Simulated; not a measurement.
# Contact shifts in metallic MgCu₂

MgCu₂ (space group Fd3̄m, No. 227). In a metal the field turns over some spins near the Fermi level, and their density at a nucleus adds to the field there. This was computed with PBE, by applying a field of 400 T to the spins on a 9 × 9 × 9 k-mesh and dividing the contact field by it.

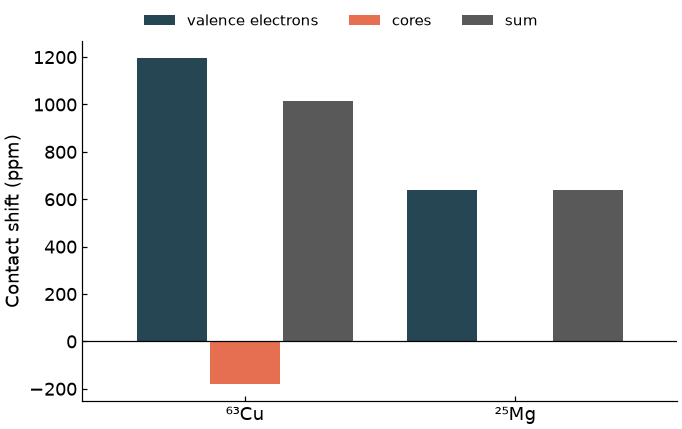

⁶³Cu has the largest shift, 1016 ppm (0.10 %). With only a 3 × 3 × 3 mesh the shift of Cu comes to 6950 ppm; such shifts need dense meshes.

Wall times in the study that this comes from, which may hold more runs than are used here (PBE, spin-polarised, MgCu2, 6 atoms, cutoff 420 eV), all on 4 threads of Arm Neoverse V1, shared host:

| run | k-mesh | wall time |
| --- | --- | --- |
| SCF, fields at the nuclei and DOS | 9×9×9 | 9.9 s |
| SCF and fields at the nuclei | 3×3×3 | 2.1 s |
